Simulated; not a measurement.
# AlH₃Cl (doublet): correlated methods under varied settings at distance Al1–H4 along a hydrogen transfer = 1.819 Å

What do other methods and options give for AlH₃Cl (doublet) at this geometry, and how long do they take?

Computed with an electronic-structure code, Gaussian basis. Level: the settings change from run to run.

13 further runs of the same task are left out: 9 for a known fault of the program, 4 that didn't finish.

## 1. What is computed

The geometry derives from fragments relaxed apart (PBE0/def2-TZVP) and kept rigid, so it is no stationary point. A hydrogen atom is moved between rigid fragments.

5 atoms, charge 0, spin multiplicity 2.

Atoms are counted from 1 here; the program's logs count them from 0.

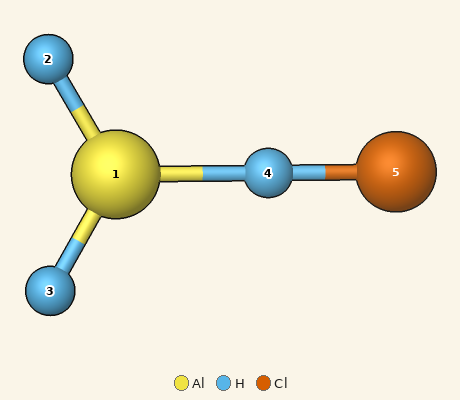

The structure; aluminium yellow, hydrogen blue, chlorine orange; atoms are numbered from 1 in the order of the file.

## 2. CCSD on ROHF/cc-pVDZ

The input, in.yaml:

```yaml
crystal:
  periodic: [false, false, false]
  atoms:
    - {symbol: Al, position_ang: [-1.814739, 0.000000, 0.000000]}
    - {symbol: H, position_ang: [-2.607663, 1.373384, 0.000000]}
    - {symbol: H, position_ang: [-2.607663, -1.373384, 0.000000]}
    - {symbol: H, position_ang: [0.004261, 0.000000, 0.000000]}
    - {symbol: Cl, position_ang: [1.529261, 0.000000, 0.000000]}
basis:
  gaussian: {orbitals: cc-pVDZ}
magnetization: {spin_polarized: false, initial_magnetization: 1}
correlation: {method: ccsd, electrons: outside_noble_gas, diis_vectors: 4}
scf: {omitted_lower_state_checks: [cluster_reference]}
```

Command:

```bash
$ dft run in.yaml --threads 1 --pin off --events-out ev --progress --plain --max-ram 2393MiB
```

Output:

```text
Functional definition: HF
  name "HF"
  cite "Fock, Z. Phys. 61, 126 (1930) doi:10.1007/BF01340294"
  parent pbe
  exchange = exact_x
  correlation = 0
these checks for a lower state are left out or cut short: cluster_reference
504 factors; integrals over basis functions are off by at most 1.6e-3 eV
mean field evaluation 1: about -19130.9133 eV, gradient 1.3e1 eV
mean field evaluation 2: about -19130.9145 eV, gradient 1.3e1 eV
mean field evaluation 4: about -19132.0139 eV, gradient 1.2e0 eV
mean field evaluation 8: about -19132.0273 eV, gradient 2.5e-4 eV
mean field -19132.02728197 eV, -703.0890344586 hartree, gradient 2.3e-6 eV, S^2 0.750000; 0 other end points of the search recorded, 0 dependent functions left out
10 core orbitals not correlated: weight in the atoms' cores, before any rotation towards them, 1.000 or more for the frozen orbitals, at most 0.000 for the correlated occupied ones
reference -19132.02728197 eV, -703.0890344586 hartree; 7, 6 occupied and 34, 35 virtual orbitals, 504 factors
second order -5.81622595 eV of doubles, -0.07574500 eV of singles
cycle   1  -6.56315203 eV  change   -6.7e-1 eV  update   6.1e-2
cycle   2  -6.79722698 eV  change   -2.3e-1 eV  update   2.3e-2
cycle   3  -6.82190902 eV  change   -2.5e-2 eV  update   9.0e-3
cycle   4  -6.82024187 eV  change    1.7e-3 eV  update   3.7e-3
cycle   5  -6.82029595 eV  change   -5.4e-5 eV  update   1.1e-3
cycle   6  -6.82005986 eV  change    2.4e-4 eV  update   4.0e-4
cycle   7  -6.82008957 eV  change   -3.0e-5 eV  update   1.8e-4
cycle   8  -6.82021457 eV  change   -1.3e-4 eV  update   7.0e-5
cycle   9  -6.82028302 eV  change   -6.8e-5 eV  update   3.2e-5
cycle  10  -6.82030980 eV  change   -2.7e-5 eV  update   1.4e-5
cycle  11  -6.82031308 eV  change   -3.3e-6 eV  update   6.0e-6
Total energy: -19138.84759505 eV, -703.3396763413 hartree
Checks for a lower state left out: cluster_reference
```

Run time: 0.96 s. Hardware: 1 thread of Arm Neoverse V1, shared host.

From the report: correlation -6.8203 eV; T1 0.017; largest double amplitude 0.04.

## 3. BCCD(T)/cc-pVDZ

in.yaml, as its differences from that of step 2:

```diff
@@ -11,3 +11,3 @@
 magnetization: {spin_polarized: false, initial_magnetization: 1}
-correlation: {method: ccsd, electrons: outside_noble_gas, diis_vectors: 4}
-scf: {omitted_lower_state_checks: [cluster_reference]}
+hamiltonian: {xc: {name: r2SCAN}}
+correlation: {method: bccd_t, electrons: valence}
```

Same command.

Output:

```text
Functional definition: r2SCAN
  name "r2SCAN"
  cite "Furness, Kaplan, Ning, Perdew & Sun, J. Phys. Chem. Lett. 11, 8208 (2020) doi:10.1021/acs.jpclett.0c02405"
  cite "Furness, Kaplan, Ning, Perdew & Sun, J. Phys. Chem. Lett. 11, 9248 (2020) doi:10.1021/acs.jpclett.0c03077"
  parent r2scan
  parameter k0 = 0.174
  parameter k1 = 0.065
  parameter a1 = 4.9479
  exchange = r2scan_x(k0 = k0, k1 = k1, a1 = a1)
  correlation = r2scan_c
504 factors; integrals over basis functions are off by at most 1.6e-3 eV
mean field evaluation 1: about -19164.2142 eV, gradient 1.3e1 eV
mean field evaluation 2: about -19164.2128 eV, gradient 1.3e1 eV
mean field evaluation 4: about -19164.8450 eV, gradient 3.5e0 eV
mean field evaluation 8: about -19164.8975 eV, gradient 2.2e-2 eV
mean field evaluation 16: about -19164.8975 eV, gradient 3.9e-6 eV
mean field -19164.89754454 eV, -704.2969943277 hartree, gradient 3.9e-6 eV, S^2 0.750000; 0 other end points of the search recorded, 0 dependent functions left out
10 core orbitals not correlated: weight in the atoms' cores, before any rotation towards them, 1.000 or more for the frozen orbitals, at most 0.000 for the correlated occupied ones
reference -19131.75652360 eV, -703.0790842719 hartree; 7, 6 occupied and 34, 35 virtual orbitals, 504 factors
second order -5.98170259 eV of doubles, -0.22014053 eV of singles
cycle   1  -6.79902956 eV  change   -6.0e-1 eV  update   5.9e-2
cycle   2  -6.98167805 eV  change   -1.8e-1 eV  update   2.0e-2
cycle   3  -7.02369739 eV  change   -4.2e-2 eV  update   8.4e-3
cycle   4  -7.02447980 eV  change   -7.8e-4 eV  update   3.3e-3
cycle   5  -7.02428403 eV  change    2.0e-4 eV  update   1.4e-3
cycle   6  -7.02405567 eV  change    2.3e-4 eV  update   5.6e-4
cycle   7  -7.02398416 eV  change    7.2e-5 eV  update   2.3e-4
cycle   8  -7.02400840 eV  change   -2.4e-5 eV  update   1.0e-4
cycle   9  -7.02400332 eV  change    5.1e-6 eV  update   3.7e-5
cycle  10  -7.02399015 eV  change    1.3e-5 eV  update   1.4e-5
perturbative correction -0.12364036 eV, -0.0045436993 hartree
Total energy: -19138.90415410 eV, -703.3417548482 hartree
```

Run time: 5 s. Hardware: 1 thread of Arm Neoverse V1, shared host.

From the report: correlation -7.1476 eV; largest double amplitude 0.04.

## 4. CCSDT(Q) on ROHF/6-31G

in.yaml, as its differences from that of step 3:

```diff
@@ -9,5 +9,4 @@
 basis:
-  gaussian: {orbitals: cc-pVDZ}
+  gaussian: {orbitals: 6-31G, point_charges: [{charge: -1.00, position_ang: [5.030, 0.398, -0.845]}]}
 magnetization: {spin_polarized: false, initial_magnetization: 1}
-hamiltonian: {xc: {name: r2SCAN}}
-correlation: {method: bccd_t, electrons: valence}
+correlation: {method: ccsdt_q, electrons: outside_noble_gas}
```

Launched as before.

Output:

```text
Functional definition: HF
  name "HF"
  cite "Fock, Z. Phys. 61, 126 (1930) doi:10.1007/BF01340294"
  parent pbe
  exchange = exact_x
  correlation = 0
655 factors; integrals over basis functions are off by at most 1.4e-7 eV
mean field evaluation 1: about -19128.6056 eV, gradient 1.1e1 eV
mean field evaluation 2: about -19128.6097 eV, gradient 1.1e1 eV
mean field evaluation 4: about -19129.6390 eV, gradient 1.1e0 eV
mean field evaluation 8: about -19129.6612 eV, gradient 5.0e-3 eV
mean field evaluation 16: about -19129.6323 eV, gradient 1.1e0 eV
mean field evaluation 32: about -19127.4263 eV, gradient 1.6e-2 eV
mean field evaluation 64: about -19127.5610 eV, gradient 6.5e-4 eV
mean field -19129.66116583 eV, -703.0020812941 hartree, gradient 1.7e-6 eV, S^2 0.750000; 2 other end points of the search recorded, 0 dependent functions left out
determinant -19129.66116583 eV, -703.0020812941 hartree, with singles and doubles -19132.68214714 eV, -703.1131003096 hartree
determinant -19127.56103293 eV, -702.9249028336 hartree, with singles and doubles -19130.98561247 eV, -703.0507538105 hartree
determinant -19127.42612115 eV, -702.9199449172 hartree, with singles and doubles -19130.01113158 eV, -703.0149422985 hartree
10 core orbitals not correlated: weight in the atoms' cores, before any rotation towards them, 1.000 or more for the frozen orbitals, at most 0.000 for the correlated occupied ones
reference -19129.66116583 eV, -703.0020812941 hartree; 7, 6 occupied and 15, 16 virtual orbitals, 655 factors
second order -2.29420449 eV of doubles, -0.07776615 eV of singles
cycle   1  -2.78596506 eV  change   -4.1e-1 eV  update   6.6e-2
cycle   2  -3.00716226 eV  change   -2.2e-1 eV  update   3.0e-2
cycle   3  -3.07460779 eV  change   -6.7e-2 eV  update   1.5e-2
cycle   4  -3.07977035 eV  change   -5.2e-3 eV  update   6.2e-3
cycle   5  -3.07957409 eV  change    2.0e-4 eV  update   3.5e-3
cycle   6  -3.07949999 eV  change    7.4e-5 eV  update   1.5e-3
cycle   7  -3.07956493 eV  change   -6.5e-5 eV  update   7.0e-4
cycle   8  -3.07965951 eV  change   -9.5e-5 eV  update   2.9e-4
cycle   9  -3.07969148 eV  change   -3.2e-5 eV  update   1.3e-4
cycle  10  -3.07967183 eV  change    2.0e-5 eV  update   6.1e-5
cycle  11  -3.07964939 eV  change    2.2e-5 eV  update   3.4e-5
cycle  12  -3.07965172 eV  change   -2.3e-6 eV  update   2.0e-5
cycle  13  -3.07965567 eV  change   -3.9e-6 eV  update   1.1e-5
cycle  14  -3.07966389 eV  change   -8.2e-6 eV  update   7.1e-6
cycle  15  -3.07966754 eV  change   -3.6e-6 eV  update   4.1e-6
cycle  16  -3.07966817 eV  change   -6.3e-7 eV  update   2.4e-6
cycle  17  -3.07966795 eV  change    2.2e-7 eV  update   1.3e-6
perturbative correction -0.00205310 eV, -0.0000754499 hartree
Total energy: -19132.74288687 eV, -703.1153324537 hartree
```

It took 6.5 s on 1 thread of Arm Neoverse V1, shared host.

From the report: correlation -3.0817 eV; T1 0.020; largest double amplitude 0.05.

## 5. MRCISD+Q(5,4)/6-31G

in.yaml, as its differences from that of step 4:

```diff
@@ -9,4 +9,4 @@
 basis:
-  gaussian: {orbitals: 6-31G, point_charges: [{charge: -1.00, position_ang: [5.030, 0.398, -0.845]}]}
+  gaussian: {orbitals: 6-31G}
 magnetization: {spin_polarized: false, initial_magnetization: 1}
-correlation: {method: ccsdt_q, electrons: outside_noble_gas}
+correlation: {method: fic_mrcisd_q, electrons: outside_noble_gas, active_space: {window: {electrons: 5, orbitals: 4}}}
```

Launched as before.

Output:

```text
Functional definition: HF
  name "HF"
  cite "Fock, Z. Phys. 61, 126 (1930) doi:10.1007/BF01340294"
  parent pbe
  exchange = exact_x
  correlation = 0
374 factors; integrals over basis functions are off by at most 3.1e-4 eV
mean field evaluation 1: about -19128.9003 eV, gradient 1.2e1 eV
mean field evaluation 2: about -19128.9042 eV, gradient 1.2e1 eV
mean field evaluation 4: about -19129.9477 eV, gradient 9.9e-1 eV
mean field evaluation 8: about -19129.9620 eV, gradient 5.2e-3 eV
mean field -19129.96200169 eV, -703.0131368082 hartree, gradient 1.2e-6 eV, S^2 0.750000; 0 other end points of the search recorded, 0 dependent functions left out
reference -19129.96200169 eV, -703.0131368082 hartree; 17, 16 occupied and 15, 16 virtual orbitals, 374 factors
state -19130.50848466 eV, -703.0332196868 hartree
contracted CI cycle   1: correlation 0.00000000 eV, 0.0000000000 hartree, residual 1.06e1 eV
contracted CI cycle   2: correlation -2.16761360 eV, -0.0796583305 hartree, residual 2.27e0 eV
contracted CI cycle   3: correlation -2.29487322 eV, -0.0843350354 hartree, residual 6.16e-1 eV
contracted CI cycle   4: correlation -2.30445228 eV, -0.0846870591 hartree, residual 2.02e-1 eV
contracted CI cycle   5: correlation -2.30539148 eV, -0.0847215743 hartree, residual 6.09e-2 eV
contracted CI cycle   6: correlation -2.30548788 eV, -0.0847251168 hartree, residual 2.08e-2 eV
contracted CI cycle   7: correlation -2.30549856 eV, -0.0847255093 hartree, residual 7.82e-3 eV
contracted CI cycle   8: correlation -2.30550002 eV, -0.0847255631 hartree, residual 2.67e-3 eV
contracted CI cycle   9: correlation -2.30550018 eV, -0.0847255689 hartree, residual 8.07e-4 eV
state -19130.50848466 eV, -703.0332196868 hartree; corrected -19132.94711798 eV, -703.1228378085 hartree
Total energy: -19132.94711798 eV, -703.1228378085 hartree
```

It took 1.5 s on 1 thread of Arm Neoverse V1, shared host.

From the report: 24 determinants; active occupations 2.00, 1.97, 1.00, 0.03.

## 6. CCSDT(Q)/STO-3G

in.yaml, as its differences from that of step 5:

```diff
@@ -9,4 +9,5 @@
 basis:
-  gaussian: {orbitals: 6-31G}
-magnetization: {spin_polarized: false, initial_magnetization: 1}
-correlation: {method: fic_mrcisd_q, electrons: outside_noble_gas, active_space: {window: {electrons: 5, orbitals: 4}}}
+  gaussian: {orbitals: STO-3G}
+magnetization: {spin_polarized: true, initial_magnetization: 1}
+hamiltonian: {xc: {name: r2SCAN}}
+correlation: {method: ccsdt_q, electrons: outside_noble_gas}
```

Launched as before.

Output:

```text
Functional definition: r2SCAN
  name "r2SCAN"
  cite "Furness, Kaplan, Ning, Perdew & Sun, J. Phys. Chem. Lett. 11, 8208 (2020) doi:10.1021/acs.jpclett.0c02405"
  cite "Furness, Kaplan, Ning, Perdew & Sun, J. Phys. Chem. Lett. 11, 9248 (2020) doi:10.1021/acs.jpclett.0c03077"
  parent r2scan
  parameter k0 = 0.174
  parameter k1 = 0.065
  parameter a1 = 4.9479
  exchange = r2scan_x(k0 = k0, k1 = k1, a1 = a1)
  correlation = r2scan_c
336 factors; integrals over basis functions are off by at most 3.6e-8 eV
mean field evaluation 1: about -18946.7896 eV, gradient 1.6e1 eV
mean field evaluation 2: about -18946.7729 eV, gradient 1.6e1 eV
mean field evaluation 4: about -18948.9720 eV, gradient 9.8e-1 eV
mean field evaluation 8: about -18948.9844 eV, gradient 7.1e-3 eV
mean field evaluation 16: about -18943.9095 eV, gradient 1.2e1 eV
mean field -18948.98444417 eV, -696.3623342401 hartree, gradient 5.2e-6 eV, S^2 0.751515; 0 other end points of the search recorded, 0 dependent functions left out
10 core orbitals not correlated: weight in the atoms' cores, before any rotation towards them, 0.999 or more for the frozen orbitals, at most 0.000 for the correlated occupied ones
reference -18918.15845311 eV, -695.2294999634 hartree; 7, 6 occupied and 4, 5 virtual orbitals, 336 factors
second order -1.12033499 eV of doubles, -0.08987682 eV of singles
cycle   1  -1.54197398 eV  change   -3.3e-1 eV  update   5.5e-2
cycle   2  -1.76135606 eV  change   -2.2e-1 eV  update   2.4e-2
cycle   3  -1.76813231 eV  change   -6.8e-3 eV  update   5.0e-3
cycle   4  -1.76990073 eV  change   -1.8e-3 eV  update   2.3e-3
cycle   5  -1.77039754 eV  change   -5.0e-4 eV  update   7.1e-4
cycle   6  -1.77045349 eV  change   -5.6e-5 eV  update   3.2e-4
cycle   7  -1.77037463 eV  change    7.9e-5 eV  update   1.3e-4
cycle   8  -1.77036290 eV  change    1.2e-5 eV  update   5.0e-5
cycle   9  -1.77037817 eV  change   -1.5e-5 eV  update   1.8e-5
cycle  10  -1.77037641 eV  change    1.8e-6 eV  update   8.0e-6
cycle  11  -1.77037673 eV  change   -3.2e-7 eV  update   3.5e-6
cycle  12  -1.77037576 eV  change    9.7e-7 eV  update   1.3e-6
perturbative correction 0.00005249 eV, 0.0000019291 hartree
Total energy: -18919.92877638 eV, -695.2945581435 hartree
```

It took 5.5 s on 1 thread of Arm Neoverse V1, shared host.

From the report: ⟨S²⟩ of the determinant 0.752 (pure doublet: 0.75); correlation -1.7703 eV; T1 0.014; largest double amplitude 0.06. The orbitals are Kohn-Sham ones, so correlation energy and T1 don't compare with those on Hartree-Fock orbitals.

## 7. CCSD(T)/6-31++G**

in.yaml, as its differences from that of step 6:

```diff
@@ -9,5 +9,6 @@
 basis:
-  gaussian: {orbitals: STO-3G}
+  gaussian: {orbitals: "6-31++G**"}
 magnetization: {spin_polarized: true, initial_magnetization: 1}
 hamiltonian: {xc: {name: r2SCAN}}
-correlation: {method: ccsdt_q, electrons: outside_noble_gas}
+correlation: {method: ccsd_t, electrons: outside_noble_gas, diis_vectors: 4}
+output: {forces: true}
```

The command is unchanged.

Output:

```text
Functional definition: r2SCAN
  name "r2SCAN"
  cite "Furness, Kaplan, Ning, Perdew & Sun, J. Phys. Chem. Lett. 11, 8208 (2020) doi:10.1021/acs.jpclett.0c02405"
  cite "Furness, Kaplan, Ning, Perdew & Sun, J. Phys. Chem. Lett. 11, 9248 (2020) doi:10.1021/acs.jpclett.0c03077"
  parent r2scan
  parameter k0 = 0.174
  parameter k1 = 0.065
  parameter a1 = 4.9479
  exchange = r2scan_x(k0 = k0, k1 = k1, a1 = a1)
  correlation = r2scan_c
548 factors; integrals over basis functions are off by at most 1.7e-3 eV
mean field evaluation 1: about -19163.2780 eV, gradient 1.0e1 eV
mean field evaluation 2: about -19163.2755 eV, gradient 1.0e1 eV
mean field evaluation 4: about -19164.0410 eV, gradient 2.6e0 eV
mean field evaluation 8: about -19164.0887 eV, gradient 2.9e-2 eV
mean field evaluation 16: about -19164.0887 eV, gradient 2.1e-6 eV
mean field -19164.08871308 eV, -704.2672703199 hartree, gradient 2.1e-6 eV, S^2 0.753851; 0 other end points of the search recorded, 0 dependent functions left out
10 core orbitals not correlated: weight in the atoms' cores, before any rotation towards them, 1.000 or more for the frozen orbitals, at most 0.000 for the correlated occupied ones
reference -19130.93015814 eV, -703.0487159015 hartree; 7, 6 occupied and 47, 48 virtual orbitals, 548 factors
second order -5.64421818 eV of doubles, -0.16472305 eV of singles
cycle   1  -6.32758479 eV  change   -5.2e-1 eV  update   5.6e-2
cycle   2  -6.50495672 eV  change   -1.8e-1 eV  update   1.9e-2
cycle   3  -6.54160429 eV  change   -3.7e-2 eV  update   7.6e-3
cycle   4  -6.54213320 eV  change   -5.3e-4 eV  update   2.5e-3
cycle   5  -6.54204510 eV  change    8.8e-5 eV  update   8.8e-4
cycle   6  -6.54182537 eV  change    2.2e-4 eV  update   3.6e-4
cycle   7  -6.54186603 eV  change   -4.1e-5 eV  update   1.5e-4
cycle   8  -6.54196912 eV  change   -1.0e-4 eV  update   5.6e-5
cycle   9  -6.54201648 eV  change   -4.7e-5 eV  update   2.5e-5
cycle  10  -6.54203541 eV  change   -1.9e-5 eV  update   1.1e-5
cycle  11  -6.54203816 eV  change   -2.7e-6 eV  update   4.5e-6
cycle  12  -6.54203762 eV  change    5.4e-7 eV  update   2.1e-6
perturbative correction -0.14051651 eV, -0.0051638864 hartree
the calculation of the forces begins
Total energy: -19137.61271227 eV, -703.2942952360 hartree
Atom 0 at    -1.814739     0.000000     0.000000 Å, force    -0.612106     0.000000     0.000000 eV/Å
Atom 1 at    -2.607663     1.373384     0.000000 Å, force     0.159021     0.001949    -0.000000 eV/Å
Atom 2 at    -2.607663    -1.373384     0.000000 Å, force     0.159021    -0.001949    -0.000000 eV/Å
Atom 3 at     0.004261     0.000000     0.000000 Å, force     0.760548    -0.000000    -0.000000 eV/Å
Atom 4 at     1.529261     0.000000     0.000000 Å, force    -0.466484     0.000000    -0.000000 eV/Å
Dipole moment:    -0.615516    -0.000000    -0.000000 e Å
```

It took 19 s on 1 thread of Arm Neoverse V1, shared host; peak memory 0.3 GiB.

From the report: ⟨S²⟩ of the determinant 0.754 (pure doublet: 0.75); correlation -6.6826 eV; T1 0.014; largest double amplitude 0.03. The orbitals are Kohn-Sham ones, so correlation energy and T1 don't compare with those on Hartree-Fock orbitals.

## 8. The runs in one table

Where basis and cores are those of an earlier UCCSDT(Q)/cc-pVDZ run (-19139.0028 eV), and the state is the same kind, the miss against it is given.

| level | correlated | functions | energy (eV) | from UCCSDT(Q) (meV) | time |
| --- | --- | --- | --- | --- | --- |
| CCSD on ROHF/cc-pVDZ | outside noble gas | 51 | -19138.8476 | 155.2 | 0.96 s |
| BCCD(T)/cc-pVDZ (on r2SCAN orbitals) | valence | 51 | -19138.9042 | 98.7 | 5 s |
| CCSDT(Q) on ROHF/6-31G (beside a point charge) | outside noble gas | 32 | -19132.7429 |  | 6.5 s |
| MRCISD+Q(5,4)/6-31G | outside noble gas | 32 | -19132.9471 |  | 1.5 s |
| CCSDT(Q)/STO-3G (on r2SCAN orbitals) | outside noble gas | 21 | -18919.9288 |  | 5.5 s |
| CCSD(T)/6-31++G** (on r2SCAN orbitals) | outside noble gas | 64 | -19137.6127 |  | 19 s |

## 9. Summary of results

```
quantity                                         value
    runs                                             6
quickest                  CCSD on ROHF/cc-pVDZ, 0.96 s
 slowest  CCSD(T)/6-31++G** (on r2SCAN orbitals), 19 s
```

In words: Total energies in different bases, with other cores or another treatment of relativity can't be set against each other. CCSD(T)/6-31++G** (on r2SCAN orbitals) took 20 times as long as CCSD on ROHF/cc-pVDZ; the jobs differ in more than the method. Among the correlated runs with a miss given, it spans +99 to +155 meV. Cores frozen from Kohn-Sham orbitals shift the total energy.
